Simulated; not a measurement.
# A series of single points on CoO

System: CoO (I4/mmm, 2 atoms in the cell).
Method: Kohn-Sham DFT of a periodic cell, PBEsol, all-electron LAPW, scalar-relativistic, spin-polarised.

The 7 runs differ only in the geometry, by an even scaling of the cell at fixed fractional positions. The structure derives from an entry of the Crystallography Open Database.

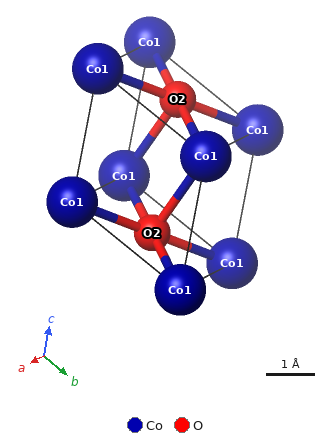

Figure 1. The structure of run 4 (ball-and-stick view of the cell of the calculation, seen slightly off an axis; atoms are numbered from 1 in the order of the input). An atom can appear more than once, as a periodic image.

## Input of run 4
```yaml
crystal:
  lattice:
    - [-1.508, 1.508, 2.1072475377]
    - [1.508, -1.508, 2.1072475377]
    - [1.508, 1.508, -2.1072475377]
  atoms:
    - { symbol: Co, position: [0.0, 0.0, 0.0], spin: 2.0 }
    - { symbol: O, position: [0.5, 0.5, 0.0] }
kpoints:
  mp_grid: { grid: [12, 12, 12] }
scf:
  occupations: { method: fermi_dirac, width: 0.05 }
hamiltonian:
  xc: pbesol
  pseudopotentials: { kind: all_electron, lapw: { basis_error: 0.0005 } }
magnetization:
  spin_polarized: true
output:
  forces: true
  stress: true
  eigenvalues: true
```

Command:
```bash
dft run input.yaml --threads 2 --pin off --max-ram 6144MiB --backend cpu --events-out ev --progress --plain --runs-dir out
```

Run 6 differs from it as follows:
```diff
-    - [-1.508, 1.508, 2.1072475377]
-    - [1.508, -1.508, 2.1072475377]
-    - [1.508, 1.508, -2.1072475377]
+    - [-1.527844381, 1.527844381, 2.134977659]
+    - [1.527844381, -1.527844381, 2.134977659]
+    - [1.527844381, 1.527844381, -2.134977659]
```

## Results, with one run withheld

```csv
run,volume per atom (Å³),"free energy per atom, from the lowest run given (meV)",pressure (GPa)
1,9.009,0.00,0.78
2,9.201,1.02,−2.52
3,9.392,6.07,−5.91
4,9.584,15.10,−9.15
5,9.776,27.88,−12.19
6,9.967,?,?
7,10.159,63.66,−17.55
```

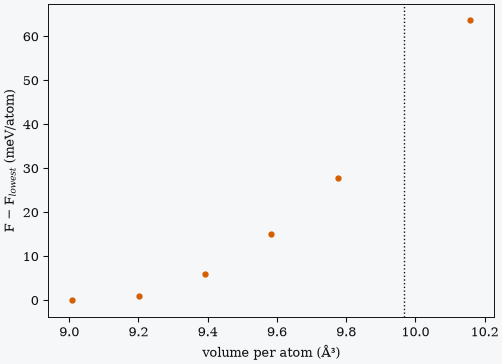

Figure 2. Free energy per atom of the runs given; the dotted line marks run 6.

What should run 6 give?

A cubic polynomial in V^(−2/3) (the Birch–Murnaghan form), fitted to the 6 runs given, misses them by at most 0.02 meV per atom. With x = V^(−2/3) − 0.22282 Å⁻², it reads F = 11.059 − 3141.7 x + 2.2912e+05 x² − 1.2292e+06 x³ (meV per atom). At run 6 it gives 44.06 meV per atom, and the run itself gives 44.17. The slope of the fit gives a pressure −dF/dV of −14.99 GPa there, and the run prints −14.99 GPa. The fit has its minimum at 9.060 Å³ per atom, where V d²F/dV² gives 168 GPa. Cell shape and fractional positions are held, so this is the stiffness under even scaling; the relaxed bulk modulus wasn't computed.

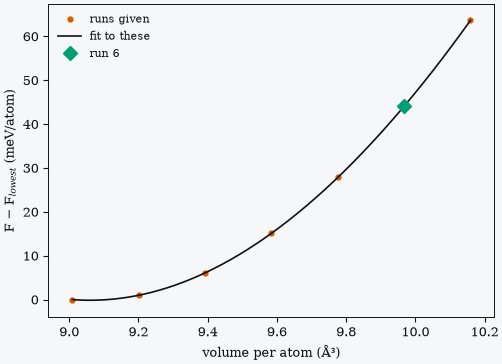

Figure 3. The fit and the withheld run.

## Output, shortened to warnings, some set-up lines, iterations and results (run 6)
```
Basis set: ecut = 386.6473462519499 eV, 331 PW (Γ), exchange–correlation at level 2
Symmetry: 16 space group operations
k-points: 163 of 1728
Initial density: superposition of atomic densities (chi_scale 0.1, normalization cell, long waves kept (reshape's long-wave potential 0.00 eV rms))
[...]
SCF iter   1: F=—  HF=-39925.401136 eV  |F-HF|=—  |Δ(HF+E_count)|=         —  Δρ=5.82e-2 (↑5.38e-2 ↓5.82e-2)  dr2=1.49e0  dr2_m=2.68e-1  M=3.000 μB ∫|m|=3.002 μB  β_m=0.30  …
SCF iter   2: F=—  HF=-39924.672652 eV  |F-HF|=—  |Δ(HF+E_count)|=   7.28e-1  Δρ=3.31e-2 (↑3.31e-2 ↓2.92e-2)  dr2=3.19e-1  dr2_m=1.16e-1  M=2.994 μB ∫|m|=2.996 μB  β_m=0.47  …
SCF iter   3: F=—  HF=-39924.707816 eV  |F-HF|=—  |Δ(HF+E_count)|=   3.52e-2  Δρ=2.05e-2 (↑1.80e-2 ↓2.05e-2)  dr2=2.81e-1  dr2_m=1.61e-2  M=3.000 μB ∫|m|=3.009 μB  β_m=0.47  …
SCF iter   4: F=—  HF=-39924.612044 eV  |F-HF|=—  |Δ(HF+E_count)|=         —  Δρ=5.04e-3 (↑3.93e-3 ↓5.04e-3)  dr2=3.38e-3  dr2_m=2.46e-3  M=2.976 μB ∫|m|=2.988 μB  β_m=0.47  …
SCF iter   5: F=—  HF=-39924.620535 eV  |F-HF|=—  |Δ(HF+E_count)|=         —  Δρ=3.64e-3 (↑3.64e-3 ↓2.23e-3)  dr2=8.21e-3  dr2_m=2.44e-4  M=2.992 μB ∫|m|=3.007 μB  β_m=0.43  …
SCF iter   6: F=—  HF=-39924.614617 eV  |F-HF|=—  |Δ(HF+E_count)|=   5.92e-3  Δρ=1.78e-3 (↑1.78e-3 ↓1.44e-3)  dr2=3.53e-4  dr2_m=3.70e-4  M=2.984 μB ∫|m|=2.999 μB  β_m=0.58  …
SCF iter   7: F=—  HF=-39924.615899 eV  |F-HF|=—  |Δ(HF+E_count)|=   1.28e-3  Δρ=7.01e-4 (↑7.01e-4 ↓4.17e-4)  dr2=6.58e-5  dr2_m=4.53e-5  M=2.984 μB ∫|m|=3.001 μB  β_m=0.64  …
SCF iter   8: F=—  HF=-39924.615996 eV  |F-HF|=—  |Δ(HF+E_count)|=   9.70e-5  Δρ=1.73e-4 (↑1.02e-4 ↓1.73e-4)  dr2=7.86e-7  dr2_m=3.17e-6  M=2.984 μB ∫|m|=3.001 μB  β_m=0.66  …
SCF iter   9: F=—  HF=-39924.616005 eV  |F-HF|=—  |Δ(HF+E_count)|=   8.47e-6  Δρ=3.63e-5 (↑3.63e-5 ↓3.36e-5)  dr2=1.29e-7  dr2_m=1.72e-7  M=2.984 μB ∫|m|=3.001 μB  β_m=0.74  …
SCF iter  10: F=—  HF=-39924.616007 eV  |F-HF|=—  |Δ(HF+E_count)|=   2.27e-6  Δρ=1.90e-5 (↑6.61e-6 ↓1.90e-5)  dr2=3.20e-8  dr2_m=2.28e-8  M=2.984 μB ∫|m|=3.001 μB  β_m=0.87  …
SCF iter  11: F=—  HF=-39924.616008 eV  |F-HF|=—  |Δ(HF+E_count)|=   7.21e-7  Δρ=6.66e-6 (↑1.80e-6 ↓6.66e-6)  dr2=3.62e-9  dr2_m=2.99e-9  M=2.985 μB ∫|m|=3.002 μB  β_m=0.93  …
SCF iter  12: F=—  HF=-39924.616008 eV  |F-HF|=—  |Δ(HF+E_count)|=   8.39e-8  Δρ=5.16e-6 (↑5.17e-7 ↓5.16e-6)  dr2=3.40e-9  dr2_m=1.17e-9  M=2.984 μB ∫|m|=3.002 μB  β_m=0.97  …
SCF iter  13: F=-39924.616008 eV  HF=-39924.616008 eV  |F-HF|=2.62e-10  |Δ(HF+E_count)|=   4.00e-8  Δρ=9.98e-7 (↑3.05e-7 ↓9.98e-7)  dr2=2.02e-10  dr2_m=4.20e-11  M=2.984 μB …
SCF 1 converged in 13 iterations: F = -39924.616008 eV  dr2 = 2.02e-10
SCF converged after 13 iterations
Magnetization: 2.9845 μB (13.9922 up, 11.0078 down)
Absolute magnetization: 3.0015 μB (∫|ρ↑−ρ↓|)
Spin contamination: 0.0070 ħ² per cell (⟨S²⟩ above its minimum at these occupations)
Per-site moments (μB) at R_I (Å): [(2.619891325383941, 1.164739333798503), (0.3442222510791062, 0.9702382933878504)]
Free energy (F): -39924.616008 eV
Harris-Foulkes:  -39924.616008 eV  (|F-HF|=2.62e-10)
Internal energy: -39924.583689 eV  (E = F + TS)
E sigma→0 (E₀):  -39924.599849 eV
Entropy (-TS):   -0.032319 eV (-16.159 meV/atom)
Fermi energy:    13.433392 eV
--- Per-component energies (eV) ---
  E_band       = -1296.692642
  E_kinetic    = 40474.054309
  E_xc         = -1815.586880
  E_electrostatic = -78583.051118  (all electrons and nuclei)
  E_smearing   = -0.032319  (= −TS)
  E_closure    = 0.000000  (closes the sum)
  E_atoms      = -39909.458948  (free atoms, spherical and without spin; not in F)
  Σ components = -39924.616008   (vs F -39924.616008, Δ=0.00e0)
  Basis errors (estimates in eV, not in F): energy 1.8e-4 per atom: plane waves 1.6e-4 (9.0e-5 summed), levels above the bands 7.3e-132, relativity 2.4e-8, radial functions 2.1e-5, core shells 7.0e-9; eigenvalues (radial functions only) 1.1e-5; not estimated: angular momenta, meshes, grids; target …
--- Forces (eV/Å), atoms counted from 1 ---
  atom   1  Co     0.00000000     0.00000000     0.00000000
  atom   2  O     -0.00000000     0.00000000     0.00000000
  max |Σ_I F_I| component: 1.97e-30 eV/Å
--- Stress (GPa, compression-positive) ---
      -15.021594       0.000000       0.000000
        0.000000     -15.021594      -0.000000
        0.000000      -0.000000     -14.935116
  P = ⅓ Tr σ = -14.9928 GPa (-149.928 kbar)
```

Timing: 7 timed runs behind this (PBEsol single point; inputs of 2 atoms) took 33 to 35 s of wall time each (median 34 s), on 2 threads of Arm Neoverse V2. The hosts were shared, and the program was a development build.
